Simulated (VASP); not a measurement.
# Core-hole spectrum of RaF2

What does the core hole do to the absorption edge in RaF2? The cell has space group Fm-3m. The start is a cell from a database of measured crystal structures.

Main program and level: VASP 6.6.1; PBE; plane waves and PAW (F, Ra_sv, F), in the first sound run; inputs show where later runs differ.

The database entry behind the starting cell is an old determination (1936), so it need not match the best structure at ambient conditions.

## Step 1: Starting point

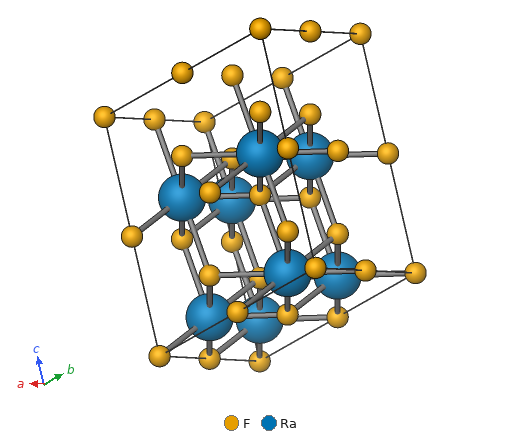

The cell as given, slightly off an axis (fluorine orange, radium blue). Bonds to atoms that aren't drawn are left out. Some periodic images of atoms are drawn too.

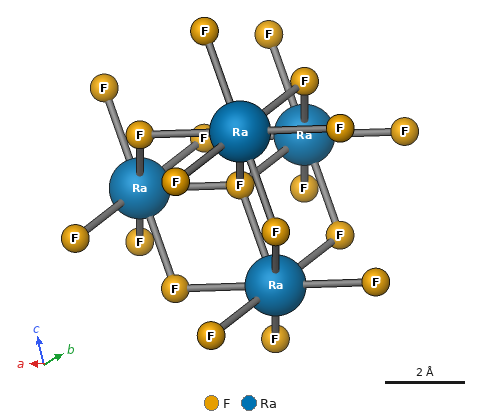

The atoms within 5 Å of the centre.

## Step 2: Supercell without a hole

The cell without a hole gives, with ICORELEVEL = 1, the Kohn-Sham core levels of the initial state. It is a supercell, which puts a hole 9.0 Å from its nearest image.

File INCAR:

```
SYSTEM = RaF2
PREC = Accurate
ENCUT = 400
EDIFF = 1E-05
NELM = 100
ISMEAR = 0
SIGMA = 0.05
LREAL = Auto
ALGO = Fast
GGA = PE
NBANDS = 120
LWAVE = .FALSE.
LCHARG = .FALSE.
NCORE = 8
ICORELEVEL = 1
```

File POSCAR:

```
RaF2
1.0
    0.0000000000      6.3680000000      6.3680000000
    6.3680000000      0.0000000000      6.3680000000
    6.3680000000      6.3680000000      0.0000000000
F Ra F
1 8 15
Direct
    0.3750000000      0.3750000000      0.3750000000
    0.0000000000      0.0000000000      0.0000000000
    0.0000000000      0.0000000000      0.5000000000
    0.0000000000      0.5000000000      0.0000000000
    0.0000000000      0.5000000000      0.5000000000
    0.5000000000      0.0000000000      0.0000000000
    0.5000000000      0.0000000000      0.5000000000
    0.5000000000      0.5000000000      0.0000000000
    0.5000000000      0.5000000000      0.5000000000
    0.3750000000      0.3750000000      0.8750000000
    0.3750000000      0.8750000000      0.3750000000
    0.3750000000      0.8750000000      0.8750000000
    0.8750000000      0.3750000000      0.3750000000
    0.8750000000      0.3750000000      0.8750000000
    0.8750000000      0.8750000000      0.3750000000
    0.8750000000      0.8750000000      0.8750000000
    0.1250000000      0.1250000000      0.1250000000
    0.1250000000      0.1250000000      0.6250000000
    0.1250000000      0.6250000000      0.1250000000
    0.1250000000      0.6250000000      0.6250000000
    0.6250000000      0.1250000000      0.1250000000
    0.6250000000      0.1250000000      0.6250000000
    0.6250000000      0.6250000000      0.1250000000
    0.6250000000      0.6250000000      0.6250000000
```

File KPOINTS:

```
Automatic mesh
0
Gamma
2 2 2
0 0 0
```

The projector-augmented-wave data sets are F, Ra_sv and F (PBE family, release 64).

The run is started by

```bash
$ mpirun -np 8 vasp_std
```

What it wrote:

```text
[banner, memory and clock lines left out]
running    8 mpi-ranks, on    1 nodes
 distrk:  each k-point on    8 cores,    1 groups
 distr:  one band on    8 cores,    1 groups

 POSCAR found type information on POSCAR F RaF
 POSCAR found :  3 types and      24 ions
|                                                                             |
|           W    W    AA    RRRRR   N    N  II  N    N   GGGG   !!!           |
|           W    W   A  A   R    R  NN   N  II  NN   N  G    G  !!!           |
|           W    W  A    A  R    R  N N  N  II  N N  N  G       !!!           |
|           W WW W  AAAAAA  RRRRR   N  N N  II  N  N N  G  GGG   !            |
|           WW  WW  A    A  R   R   N   NN  II  N   NN  G    G                |
|           W    W  A    A  R    R  N    N  II  N    N   GGGG   !!!           |
|                                                                             |
|     For optimal performance we recommend to set                             |
|       NCORE = 2 up to number-of-cores-per-socket                            |
|     NCORE specifies how many cores store one orbital (NPAR=cpu/NCORE).      |
|     This setting can greatly improve the performance of VASP for DFT.       |
|     The default, NCORE=1 might be grossly inefficient on modern             |
|     multi-core architectures or massively parallel machines. Do your        |
|     Unfortunately you need to use the default for GW and RPA                |
|     calculations (for HF NCORE is supported but not extensively tested      |
|     yet).                                                                   |
|                                                                             |

 LDA part: xc-table for (Slater+PW92), standard interpolation
 POSCAR, INCAR and KPOINTS ok, starting setup
 FFT: planning ... GRIDC
 FFT: planning ... GRID_SOFT
 FFT: planning ... GRID
 WAVECAR not read
 entering main loop
       N       E                     dE             d eps       ncg     rms          rms(c)
DAV:   1     0.205201774205E+04    0.20520E+04   -0.76438E+04   720   0.120E+03
DAV:   2     0.802484628235E+02   -0.19718E+04   -0.19284E+04   936   0.373E+02
DAV:   3    -0.137349609294E+03   -0.21760E+03   -0.21585E+03   880   0.142E+02
DAV:   4    -0.144606909221E+03   -0.72573E+01   -0.72362E+01   888   0.297E+01
DAV:   5    -0.145052798421E+03   -0.44589E+00   -0.44577E+00  1152   0.561E+00    0.294E+01
RMM:   6    -0.130213103602E+03    0.14840E+02   -0.61356E+01   797   0.186E+01    0.148E+01
RMM:   7    -0.130645639555E+03   -0.43254E+00   -0.89307E+00   877   0.512E+00    0.164E+01
RMM:   8    -0.130800675565E+03   -0.15504E+00   -0.18326E+00   988   0.270E+00    0.186E+01
RMM:   9    -0.133951902206E+03   -0.31512E+01   -0.13421E+01  1111   0.700E+00    0.310E+01
RMM:  10    -0.130877556981E+03    0.30743E+01   -0.23111E+01  1172   0.112E+01    0.151E+01
RMM:  11    -0.132176055831E+03   -0.12985E+01   -0.44534E+00  1022   0.490E+00    0.237E+01
RMM:  12    -0.130872457277E+03    0.13036E+01   -0.50938E+00   993   0.536E+00    0.494E+00
RMM:  13    -0.131151791988E+03   -0.27933E+00   -0.28566E+00   998   0.373E+00    0.990E+00
RMM:  14    -0.131041133848E+03    0.11066E+00   -0.11621E-01   869   0.110E+00    0.901E+00
RMM:  15    -0.130884897982E+03    0.15624E+00   -0.62056E-01   948   0.186E+00    0.244E+00
RMM:  16    -0.130880966827E+03    0.39312E-02   -0.78330E-02   896   0.626E-01    0.300E-01
RMM:  17    -0.130882230260E+03   -0.12634E-02   -0.49580E-03   847   0.280E-01    0.394E-01
RMM:  18    -0.130885259252E+03   -0.30290E-02   -0.68214E-03   839   0.202E-01    0.910E-01
RMM:  19    -0.130882216977E+03    0.30423E-02   -0.54672E-03   840   0.198E-01    0.486E-01
RMM:  20    -0.130881834998E+03    0.38198E-03   -0.55541E-03   907   0.169E-01    0.194E-02
RMM:  21    -0.130881878592E+03   -0.43593E-04   -0.35903E-04   824   0.597E-02    0.193E-02
RMM:  22    -0.130881890621E+03   -0.12030E-04   -0.12383E-04   802   0.247E-02    0.448E-02
RMM:  23    -0.130881891709E+03   -0.10876E-05   -0.13599E-05   554   0.120E-02
   1 F= -.13088189E+03 E0= -.13088189E+03  d E =-.112111E-12
```

Run time: 64 s. Hardware: 8 MPI ranks of AMD EPYC 7R43, shared host; peak memory 1.3 GiB; 8.4 min of CPU time.

The logs omit lines about the potential files and the build; timing stands in the text.

From OUTCAR (step 2):

```text
ion  position               nearest neighbor table
   1  0.375  0.375  0.375-   5 2.76   7 2.76   8 2.76   9 2.76
   2  0.000  0.000  0.000-  12 2.76  14 2.76  15 2.76  18 2.76  19 2.76  21 2.76  17 2.76  16 2.76

  LATTYP: Found a face centered cubic cell.
 ALAT       =    12.7360000000

 Subroutine GETGRP returns: Found 24 space group operations
 (whereof  6 operations were pure point group operations)

The static configuration has the point symmetry C_3v.
 The point group associated with its full space group is T_d .

 Found      3 irreducible k-points:

   k-points           NKPTS =      3   k-points in BZ     NKDIM =      3   number of bands    NBANDS=    120

   dimension x,y,z NGX =    60 NGY =   60 NGZ =   60
   dimension x,y,z NGXF=   120 NGYF=  120 NGZF=  120

   ENCUT  =  400.0 eV  29.40 Ry    5.42 a.u.  14.69 14.69 14.69*2*pi/ulx,y,z

   NELECT =     192.0000    total number of electrons

 k-points in reciprocal lattice and weights: Automatic mesh
   0.00000000  0.00000000  0.00000000       0.125
   0.50000000  0.00000000  0.00000000       0.500
   0.50000000  0.50000000  0.00000000       0.375

 the core state eigenenergies are
   1-  1s   -652.0412
   2-  1s-104171.7250  2s -19132.7529  2p -16109.0689  3s  -4738.9193  3p  -3890.0936
       3d  -3105.7971  4s  -1155.6405  4p   -878.0773  4d   -582.4949  4f   -263.0101
       5s   -232.8678  5p   -150.0740  5d    -59.7453
   3-  1s-104171.7250  2s -19132.7529  2p -16109.0689  3s  -4738.9193  3p  -3890.0936
       3d  -3105.7971  4s  -1155.6405  4p   -878.0773  4d   -582.4949  4f   -263.0101
       5s   -232.8678  5p   -150.0740  5d    -59.7453
   4-  1s-104171.7250  2s -19132.7529  2p -16109.0689  3s  -4738.9193  3p  -3890.0936
       3d  -3105.7971  4s  -1155.6405  4p   -878.0773  4d   -582.4949  4f   -263.0101
       5s   -232.8678  5p   -150.0740  5d    -59.7453
   5-  1s-104171.7250  2s -19132.7529  2p -16109.0689  3s  -4738.9194  3p  -3890.0937
       3d  -3105.7971  4s  -1155.6405  4p   -878.0773  4d   -582.4950  4f   -263.0102
       5s   -232.8678  5p   -150.0740  5d    -59.7453
   6-  1s-104171.7250  2s -19132.7529  2p -16109.0689  3s  -4738.9193  3p  -3890.0936
       3d  -3105.7971  4s  -1155.6405  4p   -878.0773  4d   -582.4949  4f   -263.0101
       5s   -232.8678  5p   -150.0740  5d    -59.7453
   7-  1s-104171.7250  2s -19132.7529  2p -16109.0689  3s  -4738.9194  3p  -3890.0937
       3d  -3105.7971  4s  -1155.6405  4p   -878.0773  4d   -582.4950  4f   -263.0102
       5s   -232.8678  5p   -150.0740  5d    -59.7453
   8-  1s-104171.7250  2s -19132.7529  2p -16109.0689  3s  -4738.9194  3p  -3890.0937
       3d  -3105.7971  4s  -1155.6405  4p   -878.0773  4d   -582.4950  4f   -263.0102
       5s   -232.8678  5p   -150.0740  5d    -59.7453
   9-  1s-104171.7250  2s -19132.7529  2p -16109.0689  3s  -4738.9194  3p  -3890.0937
       3d  -3105.7971  4s  -1155.6405  4p   -878.0773  4d   -582.4950  4f   -263.0102
       5s   -232.8678  5p   -150.0740  5d    -59.7453
  10-  1s   -652.0410
  11-  1s   -652.0410
  12-  1s   -652.0410
  13-  1s   -652.0410
  14-  1s   -652.0410
  15-  1s   -652.0410
  16-  1s   -652.0412
  17-  1s   -652.0408
  18-  1s   -652.0411
  19-  1s   -652.0411
  20-  1s   -652.0411
  21-  1s   -652.0411
  22-  1s   -652.0411
  23-  1s   -652.0411
  24-  1s   -652.0410

 E-fermi :  -0.7448

 k-point     1 :       0.0000    0.0000    0.0000
  band No.  band energies     occupation
    ...
     92      -1.1359      2.00000
     93      -1.1359      2.00000
     94      -1.1359      2.00000
     95      -1.1359      2.00000
     96      -1.1359      2.00000
     97       5.0722      0.00000
     98       6.2759      0.00000
     99       6.2759      0.00000
    100       6.2759      0.00000
    101       8.0101      0.00000
    ...

 k-point     2 :       0.5000    0.0000    0.0000
  band No.  band energies     occupation
    ...
     92      -1.1226      2.00000
     93      -1.1226      2.00000
     94      -1.1226      2.00000
     95      -1.1226      2.00000
     96      -1.1226      2.00000
     97       6.3946      0.00000
     98       6.3947      0.00000
     99       6.7920      0.00000
    100       6.7920      0.00000
    101       6.7920      0.00000
    ...

 k-point     3 :       0.5000    0.5000    0.0000
  band No.  band energies     occupation
    ...
     92      -1.0728      2.00000
     93      -1.0030      2.00000
     94      -1.0030      2.00000
     95      -1.0030      2.00000
     96      -1.0029      2.00000
     97       6.5325      0.00000
     98       6.5325      0.00000
     99       6.6410      0.00000
    100       6.6410      0.00000
    101       7.1344      0.00000
    ...

  Total      -12.3575149    -12.3575149    -12.3575149     -0.0000000     -0.0000000      0.0000000
  in kB      -38.3356266    -38.3356266    -38.3356266     -0.0000000     -0.0000000      0.0000000
  external PRESSURE =     -38.3356266 kB  Pullay stress =       0.0000000 kB

  energy-cutoff  :      400.00
  volume of cell :      516.46
      direct lattice vectors                 reciprocal lattice vectors
     0.000000000  6.368000000  6.368000000    -0.078517588  0.078517588  0.078517588
     6.368000000  0.000000000  6.368000000     0.078517588 -0.078517588  0.078517588
     6.368000000  6.368000000  0.000000000     0.078517588  0.078517588 -0.078517588

 POSITION                                       TOTAL-FORCE (eV/Angst)
 -----------------------------------------------------------------------------------
      4.77600      4.77600      4.77600         0.000000      0.000000      0.000000
      0.00000      0.00000      0.00000        -0.000023     -0.000023     -0.000023
      3.18400      3.18400      0.00000         0.000023      0.000023     -0.000023
      3.18400      0.00000      3.18400         0.000023     -0.000023      0.000023
      6.36800      3.18400      3.18400         0.000023     -0.000023     -0.000023
      0.00000      3.18400      3.18400        -0.000023      0.000023      0.000023
      3.18400      6.36800      3.18400        -0.000023      0.000023     -0.000023
      3.18400      3.18400      6.36800        -0.000023     -0.000023      0.000023
      6.36800      6.36800      6.36800         0.000023      0.000023      0.000023
      7.96000      7.96000      4.77600         0.000000      0.000000      0.000007
      7.96000      4.77600      7.96000         0.000000      0.000007      0.000000
     11.14400      7.96000      7.96000        -0.000007      0.000000      0.000000
      4.77600      7.96000      7.96000         0.000007      0.000000      0.000000
      7.96000     11.14400      7.96000         0.000000     -0.000007      0.000000
      7.96000      7.96000     11.14400         0.000000      0.000000     -0.000007
     11.14400     11.14400     11.14400         0.000000     -0.000000      0.000000
      1.59200      1.59200      1.59200         0.000000      0.000000      0.000000
      4.77600      4.77600      1.59200         0.000000     -0.000000      0.000014
      4.77600      1.59200      4.77600         0.000000      0.000014      0.000000
      7.96000      4.77600      4.77600        -0.000014     -0.000000      0.000000
      1.59200      4.77600      4.77600         0.000014     -0.000000      0.000000
      4.77600      7.96000      4.77600         0.000000     -0.000014      0.000000
      4.77600      4.77600      7.96000         0.000000     -0.000000     -0.000014
      7.96000      7.96000      7.96000         0.000000      0.000000      0.000000
 -----------------------------------------------------------------------------------
    total drift:                                0.000000      0.000000      0.000000

  FREE ENERGIE OF THE ION-ELECTRON SYSTEM (eV)
  ---------------------------------------------------
  free  energy   TOTEN  =      -130.8818917090 eV

  energy  without entropy=     -130.8818917090  energy(sigma->0) =     -130.88189171
```

These are scalar-relativistic Kohn-Sham levels of the ground state, with no core hole, so they are not binding energies.

Numbers from this step:

```
free energy (TOTEN) : -130.8819 eV
Fermi energy        : -0.7448 eV
pressure            : -3.834 GPa
```

The two shallowest core shells, for the first atom of each element alone. Core levels, by row:

| atom | shell | level below the valence-band top (eV) |
| --- | --- | --- |
| F1 | 1s | 651 |
| Ra2 | 5p | 149.1 |
| Ra2 | 5d | 58.74 |

(Part 1 of 3 ends here.)

[Lines on the potential files, build, host, timing and source positions are cut from VASP's logs without a mark.]

[Logs are printed without paths, hosts, clocks, repeated set-up lines and the standing remarks that a program may print on its own settings, such as how far it seeks lower states.]

[Hosts, paths, dates, database ids (printed as entryN), source tags and the programs' standing remarks are cut or masked in the printed files.]
